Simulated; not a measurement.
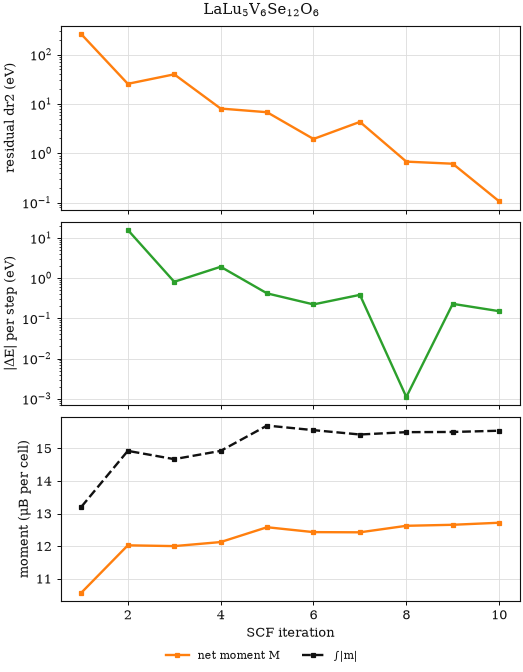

The plot shows the SCF iterations of a calculation: density residual dr2, step-to-step change of the Harris–Foulkes energy, magnetic moments. dr2 is the charge part; the magnetisation has a residual of its own.

Program: an electronic-structure code.

```
crystal:
  lattice:
    - [5.7639738808, 5.4489666239, 0.2038929553]
    - [5.7639738808, -5.4489666239, 0.2038929553]
    - [-0.2667045544, 0.0, -8.394478954]
  atoms:
    - { symbol: Lu, position: [0.2292899215, 0.2308041436, 0.8013781043] }
    - { symbol: Lu, position: [0.8948939806, 0.559620266, 0.8052485661] }
    - { symbol: Lu, position: [0.5605132864, 0.9021528115, 0.803695824] }
    - { symbol: La, position: [0.7686205526, 0.7668304864, 0.19493418] }
    - { symbol: Lu, position: [0.4359001929, 0.1025309508, 0.1972987435] }
    - { symbol: Lu, position: [0.1027224935, 0.4347360958, 0.1964585855] }
    - { symbol: V, position: [0.4996714635, 0.4958736185, -0.0001849724], spin: 1.69 }
    - { symbol: V, position: [0.1703182975, 0.8345603804, 0.0007142788], spin: 1.69 }
    - { symbol: V, position: [0.8336103963, 0.1696765689, -0.0011408546], spin: 1.69 }
    - { symbol: V, position: [-0.0003004683, -0.0021811738, 0.5011290203], spin: 2.08 }
    - { symbol: V, position: [0.664417366, 0.3281842118, 0.4986448939], spin: 2.08 }
    - { symbol: V, position: [0.3333689168, 0.6681264683, 0.5027559758], spin: 2.08 }
    - { symbol: Se, position: [0.9531491054, 0.9521477873, 0.8042397707] }
    - { symbol: Se, position: [0.623342216, 0.2869633963, 0.8043331305] }
    - { symbol: Se, position: [0.2821726206, 0.6242380556, 0.8036270604] }
    - { symbol: Se, position: [0.0495411901, 0.0478394379, 0.1954322109] }
    - { symbol: Se, position: [0.7128386099, 0.3779948606, 0.1979296066] }
    - { symbol: Se, position: [0.3792991519, 0.7129027316, 0.1992608053] }
    - { symbol: Se, position: [0.6389463731, 0.6393856747, 0.5318753938] }
    - { symbol: Se, position: [0.3130700778, 0.9780370972, 0.5327138043] }
    - { symbol: Se, position: [0.9774347722, 0.3098563976, 0.5334388354] }
    - { symbol: Se, position: [0.3564062995, 0.3542985408, 0.4621925977] }
    - { symbol: Se, position: [0.0231751154, 0.691544046, 0.4668802835] }
    - { symbol: Se, position: [0.6908303926, 0.0253652264, 0.4659036859] }
    - { symbol: O, position: [0.6663617332, 0.6676618725, 0.9401114246] }
    - { symbol: O, position: [0.3340784779, 0.9953439241, 0.9423155505] }
    - { symbol: O, position: [0.995110756, 0.3300476967, 0.9426956805] }
    - { symbol: O, position: [0.3368382457, 0.3377303512, 0.0585676567] }
    - { symbol: O, position: [-0.0031500984, 0.6694298393, 0.0581622722] }
    - { symbol: O, position: [0.6690837997, 0.004669472, 0.0584453936] }
basis:
  ecutwfc: 420
kpoints:
  mp_grid: { grid: [4, 4, 4] }
hamiltonian:
  xc: pbesol
  hubbard: { sites: [{ species: V, l: d, u_eff: 3.0 }] }
scf:
  occupations: { method: gaussian, width: 0.05 }
  lower_state_search: "off"
output:
  forces: true
  stress: true
  eigenvalues: true
  populations: true
  write_density: true
  write_potential: true
  elf: true
  volumetric_format: npy
magnetization:
  spin_polarized: true
relax:
  adjacent_minimum: "off"
  f_tol: 0.03
  max_steps: 45
  cell: { stress_tol: 0.2 }
```

Launched with:
```bash
dft run input.yaml --threads 8 --pin off --max-ram 14336MiB --backend cpu --events-out ev --progress --plain --runs-dir out
```

Question: Did the calculation converge?

Answer: It was still iterating, at step 10, when the time limit ended it. The residual is still falling at the last step (down to 0.11).

Question: What is the residual at the start and at the end?

Answer: It starts near 260 and ends near 0.11 eV.

Question: What happens to the magnetisation?

Answer: The net moment goes from 10.6 to 12.7 μB per cell, though in an unconverged run this needn't be final.

Time and hardware: the PBEsol+U cell relaxation behind this (30 atoms in its input) was stopped at its time limit after 1.7 min of wall time on 8 threads of Intel Xeon 6975P-C (Granite Rapids), with a peak memory of 12 GiB. The host was shared with other jobs. The program was a development build.
